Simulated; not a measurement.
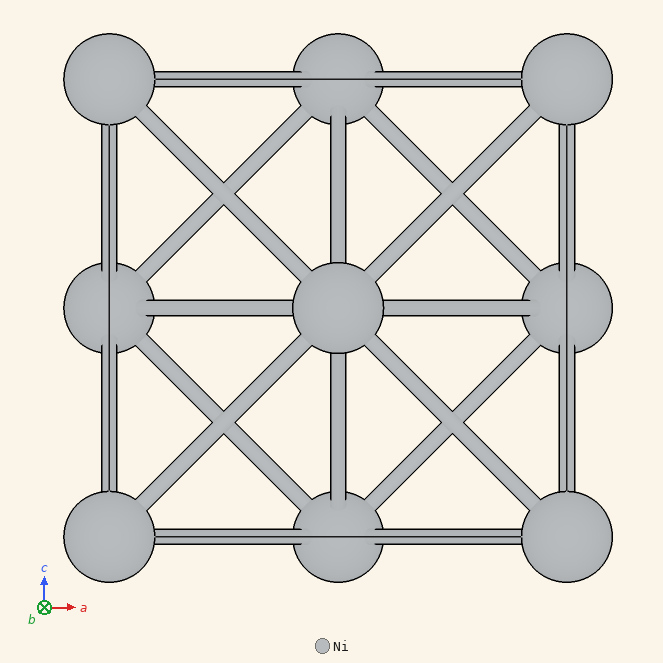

An orthographic ball-and-stick view of the structure, along the b axis. The edges of the conventional unit cell are marked.

Lattice: a = 3.553 Å, b = 3.553 Å, c = 3.553 Å, α = 90.00°, β = 90.00°, γ = 90.00°.

Sticks mark Ni–Ni up to 2.81 Å (cut-off distances).

The composition is Ni.

### State the lattice type.

Face-centred cubic.

### Describe the connectivity.

The bonds build a three-dimensional framework.

The model was built from a structure as deposited in the Crystallography Open Database. Earlier steps of the study may have refined or changed the cell and positions. An electronic-structure calculation with the program was run on it.
